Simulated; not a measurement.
Run report: Cl, single-point calculation

The run: single-point calculation of Cl (4 atoms in the cell). Method and program: DFT, r2SCAN, plane waves, PAW, no spin polarisation.

The structure derives from an entry of the Crystallography Open Database. Figures and captions count atoms from 1; the log counts them from 0 in places.

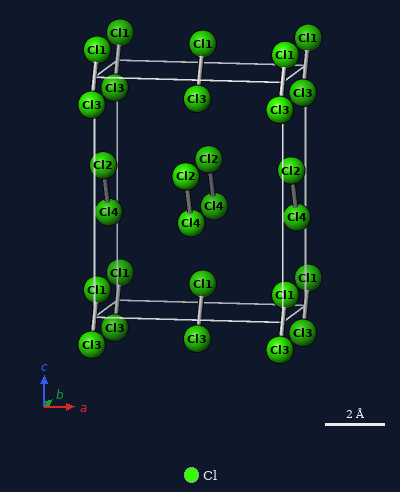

*The structure (ball-and-stick view of the cell 2 times as large as that of the calculation, set on its symmetry axes, seen slightly off an axis; atoms are numbered from 1 in the order of the input). An atom can appear more than once, as a periodic image.*

Near neighbours in the periodic cell (some may lie outside the picture): Cl has 1 Cl at 2.01 Å.

### Input file
```yaml
crystal:
  lattice:
    - [3.2641758158, -2.0706981641, 0.0]
    - [3.2641758158, 2.0706981641, 0.0]
    - [0.0, 0.0, 8.2629963814]
  atoms:
    - { symbol: Cl, position: [0.8804611252, 0.1195388748, 0.1059122708] }
    - { symbol: Cl, position: [0.6195388748, 0.3804611252, 0.6059122708] }
    - { symbol: Cl, position: [0.1195388748, 0.8804611252, 0.8940877292] }
    - { symbol: Cl, position: [0.3804611252, 0.6195388748, 0.3940877292] }
kpoints:
  mp_grid: { grid: [6, 6, 4] }
hamiltonian:
  xc: r2scan
  pseudopotentials: { kind: paw, source: dft }
scf:
  occupations: { method: gaussian, width: 0.02 }
  convergence: { dr2_threshold: 1.0e-09 }
output:
  forces: true
  eigenvalues: true
  stress: true
```

Command:
```bash
dft run input.yaml --threads 1 --pin off --max-ram 2560MiB --backend cpu --events-out ev --progress --plain --runs-dir out
```

### The program's output
```
Warning: output.stress: scf.convergence.dr2_threshold = 1e-9 eV is looser than the 4e-10 eV advised for a printed stress (1e-10 eV for each atom of the cell: 4). What an SCF threshold leaves in a stress goes as its square root, and in the free energy as the threshold itself, and one threshold admits the most on a small cell: of the crystals measured, under no hybrid functional and no lock of the moments, on runs that ended without the residual-converged pass, on stresses that held no estimate of that error, the worst erred by over 100 MPa in a component at 1e-7 eV an atom and by under 5 at 1e-10. Set scf.convergence.dr2_threshold to 4e-10 eV or tighter. The threshold is an SCF's pass mark: one that does not reach it within its budget of iterations ends unconverged, or closes short of it on a stop that the run arms, and scf.convergence.dr2_threshold's page says what that costs each kind of run
Engine: dft, aarch64-unknown-linux-gnu
Pseudopotentials: kind: paw
Pseudopotential: Cl, paw, valence charge 7, recommended cutoff 660 eV (normal), Cl.paw
Functional definition: r2SCAN
  parameter k0 = 0.174
  parameter k1 = 0.065
  parameter a1 = 4.9479
  exchange = r2scan_x(k0 = k0, k1 = k1, a1 = a1)
  correlation = r2scan_c
Crystal: 4 atoms, lattice volume = 111.701 Å³
Basis set: ecut = 660 eV, 4315 PW (Γ), exchange–correlation on 144×144×288 points (64 copies of the dense FFT grid, shifted against one another)
Bands: 18, of which v1, the nominal top of the filled ones, is band 14 counted from 1 (13 counted from 0)
Symmetry: 8 space group operations
Space group: Cmce (ITA 64), of the structure as read, at distance tolerance 4.8e-5 Å
k-points: 39 of 144
Non-local potential: Cl, projectors of the file, l = 0: 2, l = 1: 2, l = 2: 2, l = 3: 1
PAW form: soft (Blöchl's): semilocal exchange-correlation on the pseudo side does not see the compensation charge
PAW frozen core: Cl, regenerated for the run's functional (the file was generated under x = pbe(κ = 0.804, μ = 0.2195149727645171), c = pbe(β = 0.06672455060314922))
PAW one-centre angular grid: Cl, 302 points (default); XC on 160 Gauss nodes
Initial density: superposition of atomic densities (chi_scale 0.1, normalization cell)
Initial wavefunctions: pseudopotential atomic-orbital guess
Functional: x = r2scan, c = r2scan; τ floored in thin density (d = 2e-4 eV/Å³)
SCF iter   1: F=—  HF=-4334.199027 eV  |F-HF|=—  |Δ(HF+E_count)|=         —  Δρ=5.86e-2  dr2=1.66e0  dr2_τ=9.81e-2  ethr=3.10e-3  ⟨swp⟩=8.8  Hψ=4998  notcnv=0
preconditioner: auto → Resta (q_TF=auto, 2.166 Å⁻¹)  ε∞=3.3  [insulator: Δε(μ)=2.980 eV  Ē_g=12.165 eV  σ=0.020 eV  W_gap=1.00  n_scr=22 (ndim 8)  ℏωp=18.6 eV  f_vac=0.003  D(μ)=0.00/eV (n_scr^D=0)  ε∞_Penn≈3.3]
SCF iter   2: F=—  HF=-4333.959960 eV  |F-HF|=—  |Δ(HF+E_count)|=   2.39e-1  Δρ=3.09e-2  dr2=4.40e-1  dr2_τ=6.18e-3  ethr=3.10e-3  ⟨swp⟩=3.6  Hψ=1591  notcnv=0
SCF iter   3: F=—  HF=-4333.899127 eV  |F-HF|=—  |Δ(HF+E_count)|=   6.08e-2  Δρ=2.40e-3  dr2=4.87e-3  dr2_τ=1.66e-3  ethr=1.57e-3  ⟨swp⟩=3.7  Hψ=1416  notcnv=0
SCF iter   4: F=—  HF=-4333.900774 eV  |F-HF|=—  |Δ(HF+E_count)|=   1.65e-3  Δρ=7.19e-4  dr2=4.17e-4  dr2_τ=2.66e-5  ethr=1.74e-5  ⟨swp⟩=3.6  Hψ=1748  notcnv=0
SCF iter   5: F=—  HF=-4333.901302 eV  |F-HF|=—  |Δ(HF+E_count)|=   5.28e-4  Δρ=9.32e-5  dr2=1.13e-5  dr2_τ=2.00e-6  ethr=1.49e-6  ⟨swp⟩=2.0  Hψ=1326  notcnv=0
SCF iter   6: F=—  HF=-4333.901310 eV  |F-HF|=—  |Δ(HF+E_count)|=   8.39e-6  Δρ=2.18e-5  dr2=5.38e-7  dr2_τ=8.39e-8  ethr=4.03e-8  ⟨swp⟩=2.9  Hψ=1250  notcnv=0
SCF iter   7: F=—  HF=-4333.901303 eV  |F-HF|=—  |Δ(HF+E_count)|=   6.81e-6  Δρ=5.42e-6  dr2=3.44e-8  dr2_τ=2.79e-9  ethr=1.92e-9  ⟨swp⟩=2.4  Hψ=1176  notcnv=0
SCF iter   8: F=—  HF=-4333.901303 eV  |F-HF|=—  |Δ(HF+E_count)|=   2.14e-8  Δρ=1.13e-6  dr2=1.37e-9  dr2_τ=4.93e-10  ethr=1.23e-10  ⟨swp⟩=2.1  Hψ=1179  notcnv=0
SCF iter   9: F=-4333.901303 eV  HF=-4333.901303 eV  |F-HF|=6.28e-11  |Δ(HF+E_count)|=  3.18e-11  Δρ=2.36e-7  dr2=4.99e-11  dr2_τ=3.19e-12  ethr=3.57e-12  ⟨swp⟩=6.2  Hψ=3224  notcnv=0
SCF 1 converged in 9 iterations: F = -4333.901303 eV  dr2 = 4.99e-11
  greatest PAW one-centre occupation: 0.612 electrons in one spin orbital (limit 2), on the Cl atom at site 3 (counted from 0), in its partial waves of l = 0
SCF converged after 9 iterations
Free energy (F): -4333.901303 eV
Harris-Foulkes:  -4333.901303 eV  (|F-HF|=6.28e-11)
Internal energy: -4333.901303 eV  (E = F + TS)
E sigma→0 (E₀):  -4333.901303 eV
Fermi energy:    1.817312 eV
--- Per-component energies (eV) ---
  E_band       = -157.076022
  E_kinetic    = 635.579735
  E_local      = -1191.145923  (includes V_loc(G=0)·N_el)
  E_nonlocal   = 214.308972
  E_hartree    = 329.188253
  E_xc         = -459.709320
  E_vxc        = -531.618847  (∫ρ·V_xc dr)
  E_paw        = -2610.950014  (= ΣΔE_a)
  E_vpaw       = 29.452134  (= ΣTr[D̂ρ^β])
  E_aug_tail   = 0.000059  (compensation charges beyond the density's cutoff)
  E_vtau       = 27.971282  (kinetic-family band-sum trace: ∫τ·v_τ [+ j·A + Jᵃ·Aᵃ] dr)
  E_ewald      = -1250.627457
  E_core_change = -0.545610  (= ΣΔE_core)
  E_smearing   = -0.000000  (= −TS)
  E_closure    = 0.000000  (closes the sum)
  Σ components = -4333.901303   (vs F -4333.901303, Δ=0.00e0)
--- Forces (eV/Å), atoms counted from 1 ---
  atom   1  Cl    -0.00000000     0.00165212     0.00284237
  atom   2  Cl     0.00000000    -0.00165212     0.00284237
  atom   3  Cl     0.00000000    -0.00165212    -0.00284237
  atom   4  Cl    -0.00000000     0.00165212    -0.00284237
  max |Σ_I F_I| component: 0.00e0 eV/Å
--- Stress (GPa, compression-positive) ---
        0.002816       0.000000       0.000000
        0.000000       0.000122       0.000000
        0.000000       0.000000       0.020553
  P = ⅓ Tr σ = 0.0078 GPa (0.078 kbar)
--- Band table (eV; the first three rows and the last of 39) ---
  k-point 0: bands = ["-17.0329", "-16.7495", "-12.9181", "-12.0972", "-5.3164", "-4.0302", "-2.2619", "-2.1584", "-2.0069", "-1.8909", "-0.3673", "0.1455", "0.3583", "0.4911", "3.1435", "4.0540", "7.9045", "8.1394"]
  k-point 1: bands = ["-16.9955", "-16.7958", "-12.8011", "-12.2225", "-5.1458", "-4.2554", "-2.1951", "-2.0811", "-1.9908", "-1.9088", "-0.3648", "0.0230", "0.3788", "0.4726", "3.2534", "3.8882", "8.0632", "8.2606"]
  k-point 2: bands = ["-16.9001", "-16.9001", "-12.5159", "-12.5159", "-4.7231", "-4.7231", "-2.0728", "-2.0728", "-1.9506", "-1.9506", "-0.2287", "-0.2287", "0.4266", "0.4266", "3.5444", "3.5444", "8.3028", "8.3028"]
  k-point 38: bands = ["-16.7164", "-16.7164", "-12.3920", "-12.3920", "-4.6665", "-4.6665", "-3.4073", "-3.4073", "-2.3516", "-2.3516", "-0.3287", "-0.3287", "-0.2397", "-0.2397", "3.4956", "3.4956", "9.9135", "9.9135"]
```

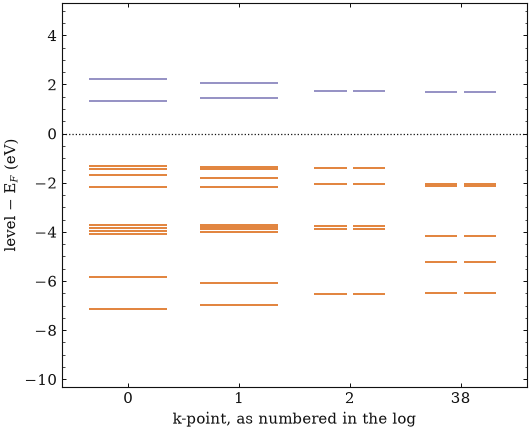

*Kohn–Sham levels near the Fermi level (dotted) at the few k-points that the log prints; levels within 0.02 eV of each other stand side by side.*

Among these points the highest filled and lowest empty levels are 2.65 eV apart, which is the gap on the mesh.

### Results in brief

```json
{"quantity": "outcome", "value": "converged"}
{"quantity": "space group (tolerance 0.01 Å)", "value": "Cmce (64)"}
{"quantity": "electrons treated", "value": "28"}
{"quantity": "free energy", "value": "−4333.9013 eV"}
{"quantity": "Fermi energy", "value": "1.817 eV"}
{"quantity": "gap on the k-point mesh", "value": "2.65 eV"}
{"quantity": "pressure", "value": "0.01 GPa"}
{"quantity": "largest force (length of the vector)", "value": "0.003 eV/Å"}
{"quantity": "hardware", "value": "1 thread of Arm Neoverse V1, 24 GiB of memory available, shared host"}
{"quantity": "wall time", "value": "21 s"}
{"quantity": "peak memory", "value": "0.81 GiB"}
```

Settings chosen away from the usual ones: hamiltonian.pseudopotentials set to {"kind": "paw", "source": "dft"}; scf.convergence.dr2_threshold set to 1e-09; basis.ecutwfc removed. Warnings of the run: the SCF threshold is looser than advised for the printed stress.
